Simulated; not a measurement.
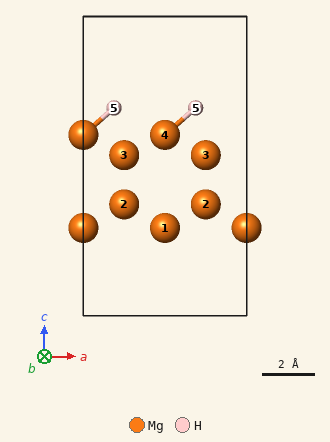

Figure 1. The starting structure (ball-and-stick view of the 2 × 1 repeat of the cell, with the vacuum cut short, along the b axis; atoms are numbered from 1 in the order of the input). An atom can appear more than once, as a periodic image.

# Geometry relaxation of Mg4H

- system: Mg4H (slab, 5 atoms in the cell)
- method: DFT PBEsol, scalar-relativistic, plane waves, PAW, no spin polarisation

The structure derives from an entry of the Crystallography Open Database. The input holds or restrains some coordinates. Forces given for the steps count only the free coordinates. Figures and captions count atoms from 1; the log counts them from 0 in places.

Input:
```yaml
crystal:
  lattice:
    - [3.1881999939, 0.0, 0.0]
    - [0.0, 5.1084658709, 0.0]
    - [0.0, 0.0, 19.1358427726]
  atoms:
    - { symbol: Mg, position: [0.0, 0.75, 0.2090318178] }
    - { symbol: Mg, position: [0.5, 0.25, 0.2571276385] }
    - { symbol: Mg, position: [0.5, 0.75, 0.3576109084] }
    - { symbol: Mg, position: [0.0, 0.25, 0.3990335238] }
    - { symbol: H, position: [0.375, 0.375, 0.4541370442] }
basis:
  ecutwfc: 420
kpoints:
  mp_grid: { grid: [8, 5, 1] }
hamiltonian:
  xc: pbesol
scf:
  occupations: { method: gaussian, width: 0.1 }
output:
  forces: true
  eigenvalues: true
relax:
  adjacent_minimum: "off"
  f_tol: 0.025
  max_steps: 16
  constraints: [{ sites: [0, 1, 2, 3] }, { sites: [4], fix: xy }]
efield:
  axis: 3
  dipole_correction: true
  ramp_width: 0.04
```

Machine: 1 thread of Intel Xeon (Sapphire Rapids), 10 GiB of memory available, shared host.

Launched with:
```bash
dft run input.yaml --threads 1 --pin off --max-ram 3072MiB --backend cpu --events-out ev --progress --plain --runs-dir out
```

Log:
```
Engine: dft, x86_64-unknown-linux-gnu
Pseudopotentials: kind: paw
Pseudopotential: Mg, paw, valence charge 10, recommended cutoff 420 eV (normal), Mg.paw
Pseudopotential: H, paw, valence charge 1, recommended cutoff 420 eV (normal), H.paw
Functional definition: PBEsol
  exchange = pbesol_x
  correlation = pbesol_c
Crystal: 5 atoms, lattice volume = 311.662 Å³
Basis set: ecut = 420 eV, 6081 PW (Γ), exchange–correlation on 48×72×256 points (8 copies of the dense FFT grid, shifted against one another)
Bands: 26, of which v1, the nominal top of the filled ones, is band 21 counted from 1 (20 counted from 0)
Symmetry: 1 space group operations
Space group: P1 (ITA 1), of the structure as read, at distance tolerance 6.8e-5 Å
k-points: 21 of 40 (time reversal used)
Non-local potential: Mg, projectors of the file, l = 0: 3, l = 1: 2, l = 2: 1
Non-local potential: H, projectors of the file, l = 0: 2, l = 1: 1
PAW form: soft (Blöchl's): semilocal exchange-correlation on the pseudo side does not see the compensation charge
PAW frozen core: Mg, regenerated for the run's functional, and the local potential with it (the file was generated under x = pbe(κ = 0.804, μ = 0.2195149727645171), c = pbe(β = 0.06672455060314922))
PAW one-centre angular grid: Mg, 110 points (default); XC on 64 Gauss nodes
PAW one-centre angular grid: H, 110 points (default); XC on 64 Gauss nodes
Initial density: superposition of atomic densities (neutral atoms: chi_scale 0, normalization atom), corrected by the library's trained network
Initial wavefunctions: pseudopotential atomic-orbital guess
Functional: x = pbesol(κ = 0.804, μ = 0.12345679012345678), c = pbesol(β = 0.046)
SCF iter   1: F=—  HF=-7662.181323 eV  |F-HF|=—  |Δ(HF+E_count)|=         —  Δρ=2.55e-3  dr2=7.97e-2  ethr=1.77e-3  p=-0.046 e·Å  D=-2.66e-2 V/Å  ΔV_dip=0.51 eV  dr2_dipole=2.25e-2  V_vac-E_F(+/−)=4.30/3.79 eV  ⟨swp⟩=11.3  Hψ=3169  notcnv=0
efield: sawtooth ramp at fractional position 0.8116 (placed from the atoms, in the widest stretch of the axis that holds none; the zero of the levels goes with the place), width 0.0400; the density the first Hamiltonian is built on has a dipole p = -0.046 e·Å; the dipole correction subtracts the counter field D = -2.66e-2 V/Å, which shifts the + side's vacuum level by +0.51 eV against the − side's; the planar-averaged density in the ramp window peaks in size at 3.9e-5 e/Å³
preconditioner: auto → LDOS  [metal: Δε(μ)=0.013 eV  Ē_g=5.103 eV  σ=0.100 eV  W_gap=0.07  n_scr=28 (ndim 8)  ℏωp=6.3 eV  f_vac=0.599  D(μ)=2.93/eV (n_scr^D=12)  β→1.0]
SCF iter   2: F=—  HF=-7662.169261 eV  |F-HF|=—  |Δ(HF+E_count)|=   1.21e-2  Δρ=9.23e-4  dr2=3.72e-3  ethr=1.94e-4  p=-0.078 e·Å  D=-4.54e-2 V/Å  ΔV_dip=0.87 eV  dr2_dipole=2.05e-5  V_vac-E_F(+/−)=4.45/3.58 eV  ⟨swp⟩=2.3  Hψ=951  notcnv=0  defer=22
SCF iter   3: F=—  HF=-7662.169118 eV  |F-HF|=—  |Δ(HF+E_count)|=   1.43e-4  Δρ=3.82e-4  dr2=6.59e-4  ethr=9.07e-6  p=-0.078 e·Å  D=-4.54e-2 V/Å  ΔV_dip=0.87 eV  dr2_dipole=1.15e-4  V_vac-E_F(+/−)=4.40/3.54 eV  ⟨swp⟩=2.0  Hψ=989  notcnv=0  defer=22
SCF iter   4: F=—  HF=-7662.168927 eV  |F-HF|=—  |Δ(HF+E_count)|=   1.91e-4  Δρ=8.68e-5  dr2=3.62e-5  ethr=1.61e-6  p=-0.080 e·Å  D=-4.62e-2 V/Å  ΔV_dip=0.88 eV  dr2_dipole=2.88e-6  V_vac-E_F(+/−)=4.40/3.52 eV  ⟨swp⟩=2.0  Hψ=963  notcnv=0  defer=22
iter 5 did not close the SCF: its close was put off for the readings that it lacked (scf_convergence_deferred on its scf_iter line)
SCF iter   5: F=-7662.168925 eV  HF=-7662.168925 eV  |F-HF|=2.08e-7  |Δ(HF+E_count)|=   1.80e-6  Δρ=2.41e-5  dr2=2.79e-6  ethr=8.83e-8  p=-0.080 e·Å  D=-4.62e-2 V/Å  ΔV_dip=0.88 eV  dr2_dipole=6.50e-10  V_vac-E_F(+/−)=4.40/3.52 eV  ⟨swp⟩=2.0  Hψ=874  notcnv=0  defer=22
SCF iter   6: F=-7662.168926 eV  HF=-7662.168926 eV  |F-HF|=4.43e-8  |Δ(HF+E_count)|=   4.35e-7  Δρ=5.23e-6  dr2=1.76e-7  ethr=6.81e-9  p=-0.079 e·Å  D=-4.61e-2 V/Å  ΔV_dip=0.88 eV  dr2_dipole=7.83e-9  V_vac-E_F(+/−)=4.40/3.52 eV  ⟨swp⟩=10.0  Hψ=2389  notcnv=0
SCF 1 converged in 6 iterations: F = -7662.168926 eV  dr2 = 1.76e-7
  greatest PAW one-centre occupation: 1.000 electrons in one spin orbital (limit 2), on the Mg atom at site 3 (counted from 0), in its partial waves of l = 0
relax step   1: F+E_penalty+E_count = -7662.16892559 eV  Δ(F+E_penalty+E_count) = +0.000e0 eV  max|allowed force component| = 1.607e-1 eV/Å  Δτ_max = 0.0000 Å  (6 SCF iters, dr2 threshold 1.56e-5 eV, accepted)
Initial density: handed on by an earlier stage of this run
Initial wavefunctions: those handed on with the density
iter 1 solved again at ethr=5.99e-6 eV; its pass at ethr=3.10e-3 eV (dr2=2.45e-3 eV) is discarded
SCF iter   1: F=—  HF=-7662.173294 eV  |F-HF|=—  |Δ(HF+E_count)|=         —  Δρ=7.99e-4  dr2=2.49e-3  ethr=5.99e-6  p=-0.079 e·Å  D=-4.61e-2 V/Å  ΔV_dip=0.88 eV  dr2_dipole=3.65e-4  V_vac-E_F(+/−)=4.40/3.52 eV  ⟨swp⟩=2.0  Hψ=1688  notcnv=0  defer=17
efield: sawtooth ramp at fractional position 0.8116 (handed on by an earlier solve), width 0.0400; the density the first Hamiltonian is built on has a dipole p = -0.079 e·Å; the dipole correction subtracts the counter field D = -4.61e-2 V/Å, which shifts the + side's vacuum level by +0.88 eV against the − side's; the planar-averaged density in the ramp window peaks in size at 2.4e-6 e/Å³
preconditioner: auto → LDOS  [metal: Δε(μ)=0.079 eV  Ē_g=5.082 eV  σ=0.100 eV  W_gap=0.41  n_scr=28 (ndim 8)  ℏωp=6.3 eV  f_vac=0.601  D(μ)=2.75/eV (n_scr^D=8)  β→1.0]
SCF iter   2: F=—  HF=-7662.172532 eV  |F-HF|=—  |Δ(HF+E_count)|=   7.62e-4  Δρ=1.32e-4  dr2=7.17e-5  ethr=5.99e-6  p=-0.087 e·Å  D=-5.05e-2 V/Å  ΔV_dip=0.97 eV  dr2_dipole=8.55e-8  V_vac-E_F(+/−)=4.48/3.51 eV  ⟨swp⟩=2.0  Hψ=621  notcnv=0  defer=17
SCF iter   3: F=—  HF=-7662.172540 eV  |F-HF|=—  |Δ(HF+E_count)|=   8.71e-6  Δρ=2.48e-5  dr2=3.08e-6  ethr=1.75e-7  p=-0.087 e·Å  D=-5.03e-2 V/Å  ΔV_dip=0.96 eV  dr2_dipole=2.49e-7  V_vac-E_F(+/−)=4.47/3.51 eV  ⟨swp⟩=2.0  Hψ=622  notcnv=0  defer=17
SCF iter   4: F=-7662.172543 eV  HF=-7662.172543 eV  |F-HF|=9.57e-8  |Δ(HF+E_count)|=   2.57e-6  Δρ=6.47e-6  dr2=2.25e-7  ethr=3.94e-9  p=-0.087 e·Å  D=-5.04e-2 V/Å  ΔV_dip=0.96 eV  dr2_dipole=2.60e-9  V_vac-E_F(+/−)=4.47/3.51 eV  ⟨swp⟩=11.4  Hψ=2488  notcnv=0
SCF 2 converged in 4 iterations: F = -7662.172543 eV  dr2 = 2.25e-7
relax step   2: F+E_penalty+E_count = -7662.17254311 eV  Δ(F+E_penalty+E_count) = -3.618e-3 eV  max|allowed force component| = 2.435e-2 eV/Å  Δτ_max = 0.0392 Å  (4 SCF iters, dr2 threshold 1.61e-6 eV, accepted)
iter 1 solved again at ethr=5.55e-10 eV; its pass at ethr=3.10e-3 eV (dr2=2.28e-7 eV) is discarded
SCF iter   1: F=—  HF=-7662.172555 eV  |F-HF|=—  |Δ(HF+E_count)|=         —  Δρ=6.49e-6  dr2=2.28e-7  ethr=5.55e-10  p=-0.087 e·Å  D=-5.04e-2 V/Å  ΔV_dip=0.96 eV  dr2_dipole=2.94e-9  V_vac-E_F(+/−)=4.47/3.51 eV  ⟨swp⟩=1.0  Hψ=1596  notcnv=0
efield: sawtooth ramp at fractional position 0.8116 (handed on by an earlier solve), width 0.0400; the density the first Hamiltonian is built on has a dipole p = -0.087 e·Å; the dipole correction subtracts the counter field D = -5.04e-2 V/Å, which shifts the + side's vacuum level by +0.96 eV against the − side's; the planar-averaged density in the ramp window peaks in size at 2.2e-6 e/Å³
preconditioner: auto → LDOS  [metal: Δε(μ)=0.077 eV  Ē_g=5.083 eV  σ=0.100 eV  W_gap=0.40  n_scr=28 (ndim 8)  ℏωp=6.3 eV  f_vac=0.601  D(μ)=2.77/eV (n_scr^D=8)  β→1.0]
SCF iter   2: F=-7662.172543 eV  HF=-7662.172543 eV  |F-HF|=3.18e-8  |Δ(HF+E_count)|=   1.19e-5  Δρ=2.63e-6  dr2=2.69e-8  ethr=2.44e-10  p=-0.087 e·Å  D=-5.04e-2 V/Å  ΔV_dip=0.96 eV  dr2_dipole=9.40e-12  V_vac-E_F(+/−)=4.48/3.51 eV  ⟨swp⟩=4.2  Hψ=2281  notcnv=0
SCF 3 converged in 2 iterations: F = -7662.172543 eV  dr2 = 2.69e-8
relax step   3: F+E_penalty+E_count = -7662.17254317 eV  Δ(F+E_penalty+E_count) = -6.224e-8 eV  max|allowed force component| = 2.432e-2 eV/Å  Δτ_max = 0.0000 Å  (2 SCF iters, accepted)
```

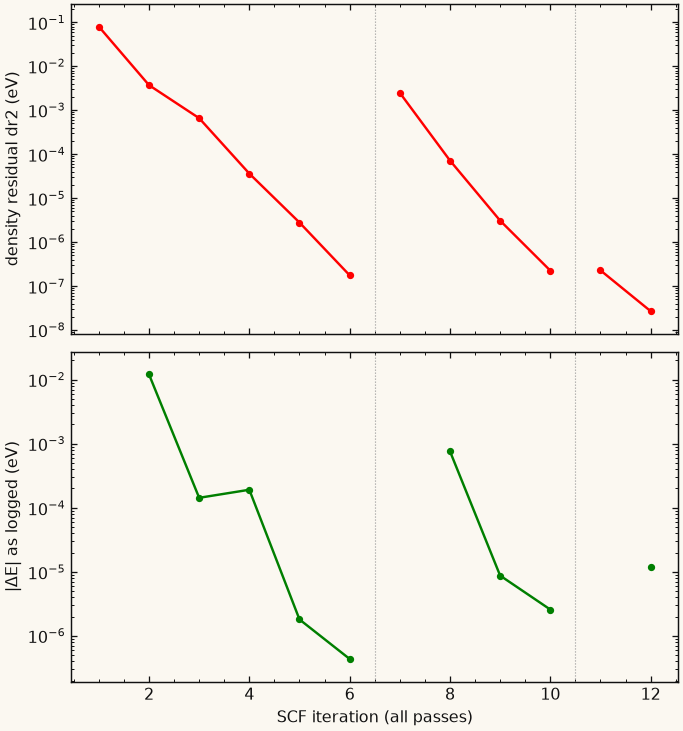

Figure 2. Convergence of the self-consistent field: density residual dr2 and size of the energy change against the SCF iteration. The dotted lines part the SCF passes of the relaxation: geometry steps, rejected trials and re-solves on a re-selected basis. The passes take 6, 4 and 2 iterations.

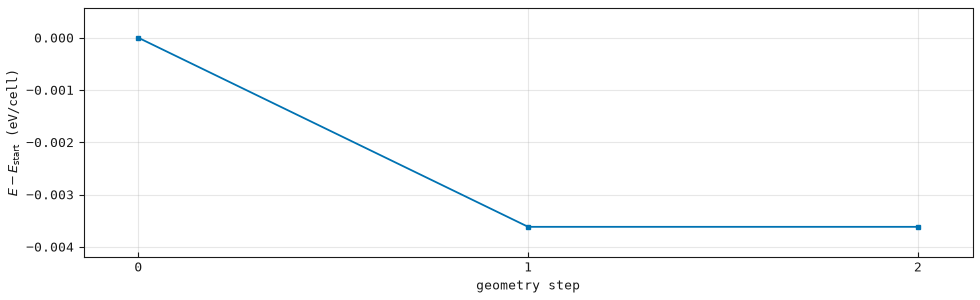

Figure 3. Progress of the restrained relaxation, step by step (the first geometry is step 0 here and step 1 in the log).

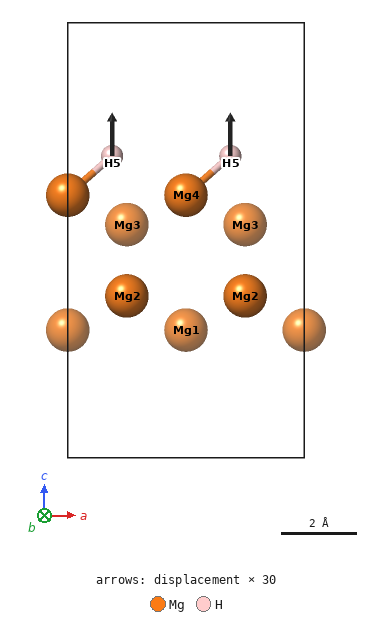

Figure 4. The starting structure with the displacements as black arrows, magnified 30 times (ball-and-stick view of the 2 × 1 repeat of the cell, with the vacuum cut short, along the b axis). The largest move is that of H5, 0.039 Å. Mg stays in place. The lattice vectors keep their values. Among the contacts that change: Mg4–H5 1.717 → 1.742 Å. The energy falls by 3.6 meV per cell of the calculation in 2 geometry steps. Largest force component: 0.16 eV/Å at the start, 0.024 eV/Å at the end. (Atoms are counted from 1 in the order of the input.)

```
SCF converged after 2 iterations
Free energy (F): -7662.172543 eV
Harris-Foulkes:  -7662.172543 eV  (|F-HF|=3.18e-8)
Internal energy: -7662.158685 eV  (E = F + TS)
E sigma→0 (E₀):  -7662.165614 eV
Entropy (-TS):   -0.013858 eV (-2.772 meV/atom)
Fermi energy:    -1.095589 eV
Dipole field:    D = -0.050430 V/Å  (p = -0.086858 e·Å, saw-weighted, corrected)
Work function:   Φ+ = 4.4751 eV   Φ− = 3.5101 eV
Levels:          The Fermi level and band energies are counted from a zero that moves with the ramp; work functions are not
--- Per-component energies (eV) ---
  E_band       = -1696.970485
  E_kinetic    = 310.712576
  E_local      = -21998.885412  (includes V_loc(G=0)·N_el)
  E_nonlocal   = 387.280942
  E_hartree    = 9934.237181
  E_xc         = -119.124473
  E_vxc        = -154.444532  (∫ρ·V_xc dr)
  E_paw        = -1126.073035  (= ΣΔE_a)
  E_vpaw       = -109.242739  (= ΣTr[D̂ρ^β])
  E_aug_tail   = -0.001102  (compensation charges beyond the density's cutoff)
  E_efield     = 0.002190  (sawtooth field / dipole correction)
  E_vefield    = -0.874497  (∫n·V_field dr)
  E_ewald      = 4949.457000
  E_core_change = 0.235449  (= ΣΔE_core)
  E_smearing   = -0.013858  (= −TS)
  E_closure    = -0.000000  (closes the sum)
  Σ components = -7662.172543   (vs F -7662.172543, Δ=0.00e0)
--- Forces (eV/Å), atoms counted from 1 ---
  atom   1  Mg     0.02078071    -0.10832597     0.21904713
  atom   2  Mg     0.05416879     0.10319423    -0.20088845
  atom   3  Mg    -0.06707047    -0.13834098    -0.01188098
  atom   4  Mg    -0.80490467    -0.16144801    -0.03058974
  atom   5  H      0.79702615     0.30488890     0.02431940
  max |Σ_I F_I| component: 3.18e-5 eV/Å
--- Band table (eV; the first three rows and the last of 21) ---
  k-point 0: bands = ["-77.0298", "-76.8129", "-76.6262", "-76.6159", "-44.0152", "-43.9576", "-43.9356", "-43.7821", "-43.7470", "-43.7292", "-43.5985", "-43.5776", "-43.5632", "-43.5529", "-43.5466", "-43.5182", "-7.4393", "-5.8372", "-3.4723", "-1.9226", "-1.2702", "-0.6234", "0.1842", "0.8958", "2.1819", "2.7059"]
  k-point 1: bands = ["-77.0298", "-76.8129", "-76.6262", "-76.6159", "-44.0152", "-43.9575", "-43.9356", "-43.7821", "-43.7467", "-43.7291", "-43.5987", "-43.5777", "-43.5632", "-43.5530", "-43.5466", "-43.5182", "-7.2308", "-5.7032", "-3.7078", "-3.2017", "-1.4241", "-0.3456", "0.7969", "1.5980", "2.3454", "2.7378"]
  k-point 2: bands = ["-77.0298", "-76.8129", "-76.6262", "-76.6159", "-44.0152", "-43.9573", "-43.9355", "-43.7822", "-43.7461", "-43.7291", "-43.5990", "-43.5780", "-43.5631", "-43.5532", "-43.5466", "-43.5183", "-6.6713", "-5.6336", "-4.6671", "-3.5218", "-2.0304", "-0.7157", "1.3927", "2.3585", "3.1867", "3.4858"]
  k-point 20: bands = ["-77.0288", "-76.8119", "-76.6252", "-76.6149", "-44.0136", "-43.9559", "-43.9525", "-43.7806", "-43.7465", "-43.7448", "-43.5980", "-43.5859", "-43.5640", "-43.5615", "-43.5516", "-43.5246", "-4.3528", "-2.6572", "-2.4421", "-1.5903", "-1.3227", "-0.3623", "-0.0239", "0.6650", "1.2631", "2.2445"]
--- Relaxed structure (3 steps of the walk, 3 accepted, 0 SCFs on fresh bases) ---
  F+E_penalty+E_count = -7662.17254317 eV   max|allowed force component| = 2.432e-2 eV/Å
  atoms:
    - { symbol: Mg, position: [0.0, 0.7500000000000001, 0.20903181780000005] }
    - { symbol: Mg, position: [0.5, 0.25000000000000006, 0.25712763850000003] }
    - { symbol: Mg, position: [0.5, 0.7500000000000001, 0.3576109084000001] }
    - { symbol: Mg, position: [0.0, 0.25000000000000006, 0.3990335238000001] }
    - { symbol: H, position: [0.37500000000000006, 0.37500000000000006, 0.4561859871686332] }
```

Trajectory as extended XYZ (Å, eV, eV/Å), 3 frames, from step=1 to step=3:
```
5
Lattice="3.1882 0.0000 0.0000 0.0000 5.1085 0.0000 0.0000 0.0000 19.1358" Properties=species:S:1:pos:R:3:forces:R:3 step=1 energy=-7662.16893
Mg    0.0000    3.8313    4.0000    0.0207  -0.1099   0.2161
Mg    1.5941    1.2771    4.9204    0.0552   0.1049  -0.2075
Mg    1.5941    3.8313    6.8432   -0.0690  -0.1408  -0.0118
Mg    0.0000    1.2771    7.6358   -0.9322  -0.2383  -0.1574
H     1.1956    1.9157    8.6903    0.9252   0.3841   0.1607
5
Lattice="3.1882 0.0000 0.0000 0.0000 5.1085 0.0000 0.0000 0.0000 19.1358" Properties=species:S:1:pos:R:3:forces:R:3 step=2 energy=-7662.17254
Mg    0.0000    3.8313    4.0000    0.0208  -0.1083   0.2190
Mg    1.5941    1.2771    4.9204    0.0542   0.1032  -0.2009
Mg    1.5941    3.8313    6.8432   -0.0671  -0.1384  -0.0119
Mg    0.0000    1.2771    7.6358   -0.8049  -0.1613  -0.0306
H     1.1956    1.9157    8.7295    0.7969   0.3049   0.0244
5
Lattice="3.1882 0.0000 0.0000 0.0000 5.1085 0.0000 0.0000 0.0000 19.1358" Properties=species:S:1:pos:R:3:forces:R:3 step=3 energy=-7662.17254
Mg    0.0000    3.8313    4.0000    0.0208  -0.1083   0.2190
Mg    1.5941    1.2771    4.9204    0.0542   0.1032  -0.2009
Mg    1.5941    3.8313    6.8432   -0.0671  -0.1383  -0.0119
Mg    0.0000    1.2771    7.6358   -0.8049  -0.1614  -0.0306
H     1.1956    1.9157    8.7295    0.7970   0.3049   0.0243
```

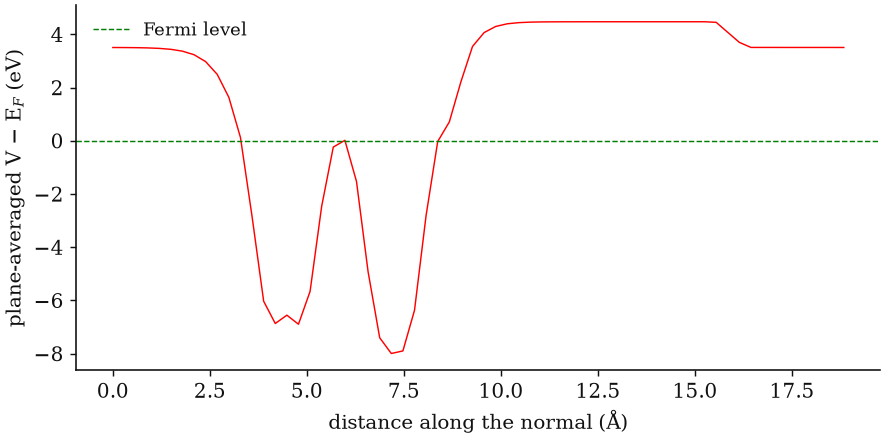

Figure 5. Plane average of the electrostatic potential energy of an electron across the cell, from the Fermi level. The vacuum level lies 4.48 eV above the Fermi level on the upper side and 3.51 eV on the lower.

Key numbers:

```csv
quantity,value
outcome,converged under the restraints of the input
electrons treated,41
free energy,−7662.1725 eV
"work function, top face",4.48 eV
"work function, bottom face",3.51 eV
Fermi energy,−1.096 eV
gap on the k-point mesh,none (metallic)
final volume,311.66 Å³
work function (upper face),4.48 eV
"largest force (length of the vector) at the end, held atoms and coordinates included",0.854 eV/Å
wall time,22 s
peak memory,0.54 GiB
```
